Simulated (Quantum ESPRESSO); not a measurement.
# ZrO2 (Cubic zirconia): phonons by level of theory, part 2 of 6

How much do the vibrations of ZrO2 (Cubic zirconia) move from one level of theory to another?

Quantum ESPRESSO 7.5; DFT LDA, scalar-relativistic, plane waves, PseudoDojo norm-conserving pseudopotentials.

So far. Step 2 (A probe with smearing): A gap of 3.3 eV opens on this mesh, so the crystal is taken as an insulator; the start stands at -7.0 GPa. Step 4 (Self-consistent run for the response): The cell stands at -0.043 GPa, close enough for phonons.

The database entry behind the starting cell differs from later determinations by our own check (about 0.5 % short), so it need not match the best structure at ambient conditions.

**5. Linear response at Γ**

At q = 0 one unit cell holds all displacements; symmetry groups them into irreducible representations that are solved one by one. The response to a field gives ε∞ and the Born charges, which polar modes need.

ph.in

```
phonons
 &inputph
    prefix='x',
    outdir='./tmp',
    fildyn='g.dyn',
    tr2_ph=1.0d-18,
    epsil=.true.,
 /
0.000000000000 0.000000000000 0.000000000000
```

Command:

```bash
$ OMP_NUM_THREADS=1 mpirun -n 4 ph.x -nk 4 -in ph.in > ph.out
```

Log:

```text
[banners, grids, parts of the stress and lines that vanish by symmetry left out]
[banner, memory and clock lines left out]
Program PHONON v.7.5

     ./tmp/x.save/

     IMPORTANT: XC functional enforced from input :
     Exchange-correlation= PW
                           (   1   4   0   0   0   0   0)
     Any further DFT definition will be discarded
     Please, verify this is what you really want

     G-vector sticks info

     Reading collected, re-writing distributed wavefunctions in ./tmp/

     Number and degeneracy of irreps per q-point
       N         xq(1)         xq(2)         xq(3)   N irreps
       1   0.000000000   0.000000000   0.000000000       3
        3   3   3

     Calculation of q =    0.0000000   0.0000000   0.0000000

     phonons

     bravais-lattice index     =            2
     lattice parameter (alat)  =       9.4946  a.u.
     unit-cell volume          =     213.9756 (a.u.)^3
     number of atoms/cell      =            3
     number of atomic types    =            2
     kinetic-energy cut-off    =      84.0000  Ry
     charge density cut-off    =     336.0000  Ry
     convergence threshold     =      1.0E-18
     beta                      =       0.7000
     number of iterations used =            4
     Exchange-correlation= PW
                           (   1   4   0   0   0   0   0)

     celldm(1)=    9.49456  celldm(2)=    0.00000  celldm(3)=    0.00000
     celldm(4)=    0.00000  celldm(5)=    0.00000  celldm(6)=    0.00000

     crystal axes: (cart. coord. in units of alat)
               a(1) = ( -0.5000  0.0000  0.5000 )
               a(2) = (  0.0000  0.5000  0.5000 )
               a(3) = ( -0.5000  0.5000  0.0000 )

     reciprocal axes: (cart. coord. in units 2 pi/alat)
               b(1) = ( -1.0000 -1.0000  1.0000 )
               b(2) = (  1.0000  1.0000  1.0000 )
               b(3) = ( -1.0000  1.0000 -1.0000 )

     Atoms inside the unit cell:

     Cartesian axes

     site n.  atom      mass           positions (alat units)
        1  Zr     91.2240   tau(    1) = (    0.00000    0.00000    0.00000  )
        2  O      15.9990   tau(    2) = (   -0.75000    0.75000    0.75000  )
        3  O      15.9990   tau(    3) = (   -0.25000    0.25000    0.25000  )

     Computing dynamical matrix for
                    q = (   0.0000000   0.0000000   0.0000000 )

     49 Sym.Ops. (with q -> -q+G )

     G cutoff =  767.2360  (  22219 G-vectors)     FFT grid: ( 40, 40, 40)
     number of k points=    29
                       cart. coord. in units 2pi/alat
        k(    1) = (   0.0000000   0.0000000   0.0000000), wk =   0.0039062
        k(    2) = (  -0.1250000   0.1250000  -0.1250000), wk =   0.0312500
        k(    3) = (  -0.2500000   0.2500000  -0.2500000), wk =   0.0312500
        [... further k-points left out ...]

     PseudoPot. # 1 for Zr read from file:
     ./pseudo/Zr.upf
     Pseudo is Norm-conserving + core correction, Zval = 12.0
     Using radial grid of 1584 points,  6 beta functions with:
                l(1) =   0
                l(2) =   0
                l(3) =   1
                l(4) =   1
                l(5) =   2
                l(6) =   2

     PseudoPot. # 2 for O  read from file:
     ./pseudo/O.upf
     Pseudo is Norm-conserving + core correction, Zval =  6.0
     Using radial grid of  926 points,  5 beta functions with:
                l(1) =   0
                l(2) =   0
                l(3) =   1
                l(4) =   1
                l(5) =   2

     Mode symmetry, O_h (m-3m)  point group:

     Electric field:
     Dielectric constant
     Born effective charges as d Force / d E

     Atomic displacements:
     There are    3 irreducible representations

     Representation     1      3 modes -  To be done

     Representation     2      3 modes -  To be done

     Representation     3      3 modes -  To be done

     Alpha used in Ewald sum =   2.8000

     Electric Fields Calculation

      iter #   1   av.it.:   7.2
      thresh= 1.000E-02 alpha_mix =  0.700 |ddv_scf|^2 =  1.761E-08

      iter #   2   av.it.:  14.0
      thresh= 1.327E-05 alpha_mix =  0.700 |ddv_scf|^2 =  8.508E-10

      iter #   3   av.it.:  13.9
      thresh= 2.917E-06 alpha_mix =  0.700 |ddv_scf|^2 =  3.674E-11

      iter #   4   av.it.:  14.0
      thresh= 6.061E-07 alpha_mix =  0.700 |ddv_scf|^2 =  6.915E-13

      iter #   5   av.it.:  13.8
      thresh= 8.316E-08 alpha_mix =  0.700 |ddv_scf|^2 =  2.058E-14

      iter #   6   av.it.:  13.5
      thresh= 1.435E-08 alpha_mix =  0.700 |ddv_scf|^2 =  2.759E-17

      iter #   7   av.it.:  14.2
      thresh= 5.253E-10 alpha_mix =  0.700 |ddv_scf|^2 =  1.479E-18

      iter #   8   av.it.:  14.3
      thresh= 1.216E-10 alpha_mix =  0.700 |ddv_scf|^2 =  5.478E-21

     End of electric fields calculation

          Dielectric constant in cartesian axis

          (       5.770386386       0.000000000       0.000000000 )
          (       0.000000000       5.770386386       0.000000000 )
          (       0.000000000       0.000000000       5.770386386 )

          Effective charges (d Force / dE) in cartesian axis without acoustic sum rule applied (asr)

           atom    1  Zr    Mean Z*:        5.74223
      Ex  (        5.74223        0.00000        0.00000 )
      Ey  (        0.00000        5.74223        0.00000 )
      Ez  (        0.00000        0.00000        5.74223 )
           atom    2  O     Mean Z*:       -2.87101
      Ex  (       -2.87101       -0.00000       -0.00000 )
      Ey  (       -0.00000       -2.87101       -0.00000 )
      Ez  (       -0.00000       -0.00000       -2.87101 )
           atom    3  O     Mean Z*:       -2.87101
      Ex  (       -2.87101       -0.00000       -0.00000 )
      Ey  (        0.00000       -2.87101        0.00000 )
      Ez  (       -0.00000        0.00000       -2.87101 )

          Effective charges Sum: Mean:        0.00020
              0.00020       -0.00000       -0.00000
             -0.00000        0.00020        0.00000
             -0.00000        0.00000        0.00020

          Effective charges (d Force / dE) in cartesian axis with asr applied:
           atom    1  Zr    Mean Z*:        5.74216
      E*x (        5.74216        0.00000        0.00000 )
      E*y (        0.00000        5.74216       -0.00000 )
      E*z (        0.00000        0.00000        5.74216 )
           atom    2  O     Mean Z*:       -2.87108
      E*x (       -2.87108       -0.00000       -0.00000 )
      E*y (       -0.00000       -2.87108       -0.00000 )
      E*z (       -0.00000       -0.00000       -2.87108 )
           atom    3  O     Mean Z*:       -2.87108
      E*x (       -2.87108        0.00000       -0.00000 )
      E*y (        0.00000       -2.87108        0.00000 )
      E*z (       -0.00000        0.00000       -2.87108 )

     Representation #   1 modes #   1   2   3

     Self-consistent Calculation

      iter #   1   av.it.:   8.2
      thresh= 1.000E-02 alpha_mix =  0.700 |ddv_scf|^2 =  1.091E-06

      iter #   2   av.it.:  14.1
      thresh= 1.045E-04 alpha_mix =  0.700 |ddv_scf|^2 =  3.610E-08

      iter #   3   av.it.:  13.9
      thresh= 1.900E-05 alpha_mix =  0.700 |ddv_scf|^2 =  6.007E-11

      iter #   4   av.it.:  14.2
      thresh= 7.750E-07 alpha_mix =  0.700 |ddv_scf|^2 =  5.883E-13

      iter #   5   av.it.:  13.7
      thresh= 7.670E-08 alpha_mix =  0.700 |ddv_scf|^2 =  4.753E-15

      iter #   6   av.it.:  14.2
      thresh= 6.894E-09 alpha_mix =  0.700 |ddv_scf|^2 =  2.000E-17

[...]
End of self-consistent calculation

     Convergence has been achieved

     Representation #   2 modes #   4   5   6

     Self-consistent Calculation

[...]
End of self-consistent calculation

     Convergence has been achieved

     Representation #   3 modes #   7   8   9

     Self-consistent Calculation

[...]
iter #   2   av.it.:  14.1
      thresh= 1.075E-04 alpha_mix =  0.700 |ddv_scf|^2 =  9.191E-08

      iter #   3   av.it.:  14.0
      thresh= 3.032E-05 alpha_mix =  0.700 |ddv_scf|^2 =  6.459E-10

      iter #   4   av.it.:  13.6
      thresh= 2.542E-06 alpha_mix =  0.700 |ddv_scf|^2 =  2.722E-12

      iter #   5   av.it.:  14.0
      thresh= 1.650E-07 alpha_mix =  0.700 |ddv_scf|^2 =  1.582E-14

      iter #   6   av.it.:  14.3
      thresh= 1.258E-08 alpha_mix =  0.700 |ddv_scf|^2 =  1.772E-16

      iter #   7   av.it.:  14.2
      thresh= 1.331E-09 alpha_mix =  0.700 |ddv_scf|^2 =  4.194E-18

      iter #   8   av.it.:  14.4
      thresh= 2.048E-10 alpha_mix =  0.700 |ddv_scf|^2 =  4.773E-20

     End of self-consistent calculation

     Convergence has been achieved

     Number of q in the star =    1
     List of q in the star:
          1   0.000000000   0.000000000   0.000000000

          Dielectric constant in cartesian axis

          (       5.770386386       0.000000000       0.000000000 )
          (       0.000000000       5.770386386       0.000000000 )
          (       0.000000000       0.000000000       5.770386386 )

          Effective charges (d Force / dE) in cartesian axis without acoustic sum rule applied (asr)

           atom    1  Zr    Mean Z*:        5.74223
      Ex  (        5.74223        0.00000        0.00000 )
      Ey  (        0.00000        5.74223        0.00000 )
      Ez  (        0.00000        0.00000        5.74223 )
           atom    2  O     Mean Z*:       -2.87101
      Ex  (       -2.87101       -0.00000       -0.00000 )
      Ey  (       -0.00000       -2.87101       -0.00000 )
      Ez  (       -0.00000       -0.00000       -2.87101 )
           atom    3  O     Mean Z*:       -2.87101
      Ex  (       -2.87101       -0.00000       -0.00000 )
      Ey  (        0.00000       -2.87101        0.00000 )
      Ez  (       -0.00000        0.00000       -2.87101 )

          Effective charges Sum: Mean:        0.00020
              0.00020       -0.00000       -0.00000
             -0.00000        0.00020        0.00000
             -0.00000        0.00000        0.00020

          Effective charges (d Force / dE) in cartesian axis with asr applied:
           atom    1  Zr    Mean Z*:        5.74216
      E*x (        5.74216        0.00000        0.00000 )
      E*y (        0.00000        5.74216       -0.00000 )
      E*z (        0.00000        0.00000        5.74216 )
           atom    2  O     Mean Z*:       -2.87108
      E*x (       -2.87108       -0.00000       -0.00000 )
      E*y (       -0.00000       -2.87108       -0.00000 )
      E*z (       -0.00000       -0.00000       -2.87108 )
           atom    3  O     Mean Z*:       -2.87108
      E*x (       -2.87108        0.00000       -0.00000 )
      E*y (        0.00000       -2.87108        0.00000 )
      E*z (       -0.00000        0.00000       -2.87108 )

     Diagonalizing the dynamical matrix

     q = (    0.000000000   0.000000000   0.000000000 )

 **************************************************************************
     freq (    1) =       0.039040 [THz] =       1.302230 [cm-1]
     freq (    2) =       0.039040 [THz] =       1.302230 [cm-1]
     freq (    3) =       0.039040 [THz] =       1.302230 [cm-1]
     freq (    4) =       7.944399 [THz] =     264.996637 [cm-1]
     freq (    5) =       7.944399 [THz] =     264.996637 [cm-1]
     freq (    6) =       7.944399 [THz] =     264.996637 [cm-1]
     freq (    7) =      17.472163 [THz] =     582.808635 [cm-1]
     freq (    8) =      17.472163 [THz] =     582.808635 [cm-1]
     freq (    9) =      17.472163 [THz] =     582.808635 [cm-1]
 **************************************************************************

     Mode symmetry, O_h (m-3m)  point group:

     freq (   1-   3) =          1.3  [cm-1]   --> T_1u G_15  G_4- I
     freq (   4-   6) =        265.0  [cm-1]   --> T_1u G_15  G_4- I
     freq (   7-   9) =        582.8  [cm-1]   --> T_2g G_25' G_5+ R
```

It took 1.7 min on 4 MPI ranks of Intel Xeon 6975P-C (Granite Rapids), shared host; 6.7 min of CPU time.

This step gave:

```yaml
miss_of_the_charge_sum_rule: 2.10e-4 e
largest_acoustic_frequency_at_the_zone_centre_before_the_sum_rule: 1.3 cm⁻¹
highest_optical_zone_centre_mode_no_lo_to_term: 582.8 cm⁻¹
lowest_optical_zone_centre_mode: 265 cm⁻¹
mean_high_frequency_dielectric_constant: 5.770
largest_born_charge_in_size_third_of_the_trace: 5.742 e
```

Born charge (rows field, columns displacement), before the sum rule (e), principal values of the symmetric part by kind of site:

| atom | atoms with these values | low | middle | high | mean |
| --- | --- | --- | --- | --- | --- |
| Zr1 | 1 | 5.74 | 5.74 | 5.74 | 5.74 |
| O2 | 2 | -2.87 | -2.87 | -2.87 | -2.87 |

In full for Zr1:

```
5.74 0.00 0.00
0.00 5.74 0.00
0.00 0.00 5.74
```

High-frequency dielectric tensor:

```
5.77 0.00 0.00
0.00 5.77 0.00
0.00 0.00 5.77
```

The acoustic modes at Γ come out as far as 1.3 cm⁻¹ from zero, where they should vanish, a small numerical error; the Born charges miss their sum rule by 2.1e-4 e, which is good.

**6. Modes with the sum rule**

A rigid shift of the crystal must cost nothing, but grids and finite bases break this; the acoustic sum rule is imposed before the matrix is diagonalised again. With Born charges the intensities follow, and the static dielectric tensor.

dynmat.in

```
 &input
    fildyn='g.dyn',
    asr='simple',
    fileig='dynmat.eig',
    lperm=.true.,
 /
```

Command:

```bash
$ dynmat.x -in dynmat.in > dynmat.out
```

Log:

```text
[banner, memory and clock lines left out]
Program DYNMAT v.7.5

     Reading Dynamical Matrix from file g.dyn
     ...Force constants read
     ...epsilon and Z* read
     A direction for q was not specified:TO-LO splitting will be absent

     Polarizability (A^3 units)
     multiply by 0.386081 for Clausius-Mossotti correction
        12.036806    0.000000    0.000000
         0.000000   12.036806    0.000000
         0.000000    0.000000   12.036806

     IR activities are in (D/A)^2/amu units

# mode   [cm-1]    [THz]      IR
    1     -0.00   -0.0000    0.0000
    2      0.00    0.0000    0.0000
    3      0.00    0.0000    0.0000
    4    264.98    7.9440   32.1126
    5    264.98    7.9440   32.1126
    6    264.98    7.9440   32.1126
    7    582.80   17.4719    0.0000
    8    582.80   17.4719    0.0000
    9    582.80   17.4719    0.0000

Electronic dielectric permittivity tensor (relative, adimensional)
         5.770386    0.000000    0.000000
         0.000000    5.770386    0.000000
         0.000000    0.000000    5.770386

 ... with zone-center polar mode contributions
        36.532716   -0.000000   -0.000000
        -0.000000   36.532716    0.000000
        -0.000000    0.000000   36.532716

[end of the log left out, with the tail of the file of modes that dynmat.x writes under the same name]
```

Elapsed: 0.63 s, on 1 thread.

This step gave:

- lowest optical zone-centre mode: 265.0 cm⁻¹
- mean static dielectric constant: 36.53

Unit eigenvectors of the mass-weighted matrix after the sum rule; no LO-TO term. The modes at Γ (shares of kinetic energy by element, %):

| mode | frequency (cm⁻¹) | symmetry | Zr % | O % |
| --- | --- | --- | --- | --- |
| 1 | 0.0 | acoustic | 74 | 26 |
| 2 | 0.0 | acoustic | 74 | 26 |
| 3 | 0.0 | acoustic | 74 | 26 |
| 4 | 265.0 | T1u | 26 | 74 |
| 5 | 265.0 | T1u | 26 | 74 |
| 6 | 265.0 | T1u | 26 | 74 |
| 7 | 582.8 | T2g | 0 | 100 |
| 8 | 582.8 | T2g | 0 | 100 |
| 9 | 582.8 | T2g | 0 | 100 |

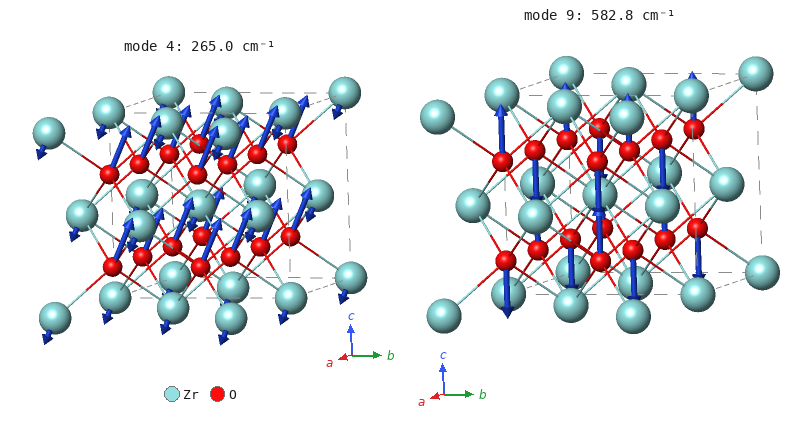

Displacement patterns of modes 4 and 9 at Γ; arrows are exaggerated. 2×1×1 conventional cells are drawn. Some periodic images of atoms are drawn too.

Degenerate modes summed, no LO-TO term. Lines of the infrared spectrum (strongest = 100):

| position (cm⁻¹) | lines merged | label | IR intensity, relative |
| --- | --- | --- | --- |
| 265 | 3 | T1u | 100 |
| 583 | 3 | T2g | 0.0 |

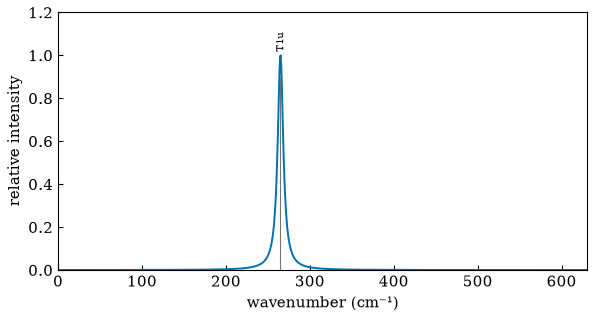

The infrared spectrum, broadened with Lorentzians of width 8 cm⁻¹; bars mark the lines.

Static dielectric tensor (ions relaxed, fixed cell):

```
36.53  0.00  0.00
 0.00 36.53  0.00
 0.00  0.00 36.53
```

The rule moves no optical mode by more than 0.1 cm⁻¹.

**7. The LO-TO splitting (1 0 0)**

A longitudinal polar mode sets up a macroscopic field that stiffens it; the term hangs on the direction from which q goes to zero.

dynmat.in

```
 &input
    fildyn='g.dyn',
    asr='simple',
    fileig='dynmat.eig',
    q(1)=1.0,
    q(2)=0.0,
    q(3)=0.0,
 /
```

Command:

```bash
$ dynmat.x -in dynmat.in > dynmat.out
```

Log:

```text
[banner, memory and clock lines left out]
Program DYNMAT v.7.5

     Reading Dynamical Matrix from file g.dyn
     ...Force constants read
     ...epsilon and Z* read

     Polarizability (A^3 units)
     multiply by 0.386081 for Clausius-Mossotti correction
        12.036806    0.000000    0.000000
         0.000000   12.036806    0.000000
         0.000000    0.000000   12.036806

     IR activities are in (D/A)^2/amu units

# mode   [cm-1]    [THz]      IR
    1     -0.00   -0.0000    0.0000
    2     -0.00   -0.0000    0.0000
    3      0.00    0.0000    0.0000
    4    264.98    7.9440   32.1126
    5    264.98    7.9440   32.1126
    6    582.80   17.4719    0.0000
    7    582.80   17.4719    0.0000
    8    582.80   17.4719    0.0000
    9    666.74   19.9885   32.1126

[end of the log left out, with the tail of the file of modes that dynmat.x writes under the same name]
```

Wall time 0.64 s (1 thread).

Read from the output:

```yaml
highest_mode_moved_by_the_lo_to_term: 666.7 cm⁻¹
```

Zone-centre frequencies as printed; negative means imaginary. Modes:

| mode | frequency (cm⁻¹) |
| --- | --- |
| 1 | 0 |
| 2 | 0 |
| 3 | 0 |
| 4 | 265 |
| 5 | 265 |
| 6 | 582.8 |
| 7 | 582.8 |
| 8 | 582.8 |
| 9 | 666.7 |

The field moves one mode, from 265 to 667 cm⁻¹; the others stay.

[end of part 2 of 6]

[Host names and launcher messages were left out of these logs when they were recorded.]

[Logs are printed without paths, hosts, clocks, repeated set-up lines and the standing remarks that a program may print on its own settings, such as how far it seeks lower states.]

[Hosts, paths, dates, database ids (printed as entryN), source tags and the programs' standing remarks are cut or masked in the printed files.]
